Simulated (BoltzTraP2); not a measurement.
# InSe: the thermopower peaks and the band gap

InSe, monoclinic, space group C2/m (No. 12), with a = 11.749 Å, b = 4.111 Å, c = 4.564 Å and β = 110.6°. Bands from the unnamed code with PBEsol, interpolated and summed by BoltzTraP2 with a constant relaxation time.

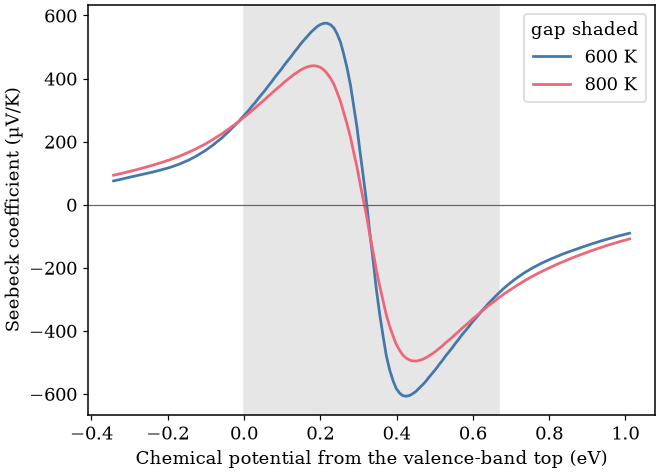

At 600 K S reaches 575 µV/K on the hole side of the gap and −608 µV/K on the electron side. It passes through zero at 0.32 eV, where the parts of holes and electrons cancel, close to the middle of the gap. The rule of Goldsmid and Sharp, E_g ≈ 2e|S|T at the largest |S|, gives 0.73 eV; the gap of these bands is 0.67 eV. PBEsol tends to make gaps too small, and the peaks with them. The bands have no spin–orbit coupling, which in a crystal with In shifts and splits the band edges somewhat.

Unless a measurement is named, the values are calculated.

Wall times in the study that this comes from, which may hold more runs than are used here (PBEsol, InSe, 4 atoms), all on 2 threads of Intel Xeon Platinum 8488C (Sapphire Rapids), shared host:

| program | run | k-mesh | cutoff | dense mesh | wall time |
| --- | --- | --- | --- | --- | --- |
| unnamed code | cell relaxation | 8×8×6 | 420 eV | – | 33 s |
| unnamed code | SCF, dense-mesh levels and bands, from a saved state | 8×8×6 | 420 eV | 10×10×10 | 21 s |
| BoltzTraP2 | BoltzTraP2 interpolation and integration | – | – | 10×10×10 | 4.9 s |
